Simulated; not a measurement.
# Vibrational modes of BaO

BaO in the hexagonal space group P6₃/mmc. Drawn are two of the zone-centre modes. The arrows give direction and relative size of each atom's displacement. Modes computed with LDA by linear response (a plane-wave cutoff of 420 eV and 9 × 9 × 6 k-points), at the computed lattice constants.

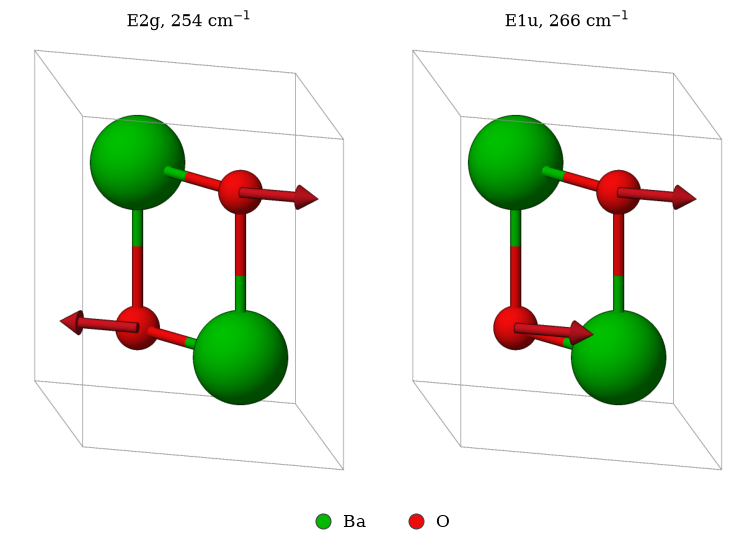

- The E2g mode at 254 cm⁻¹ is twofold, so the motion can also point elsewhere; in it O has 88 % of the kinetic energy.
- The E1u mode at 266 cm⁻¹ is twofold, so the motion can also point elsewhere; in it O has 90 % of the kinetic energy.

BaO normally takes another structure (Fm3̄m).

Measured cost: 25 s on 4 threads of Arm Neoverse V1, shared host (DFPT phonons, LDA, BaO, 4 atoms, k-mesh 9×9×6, cutoff 420 eV).
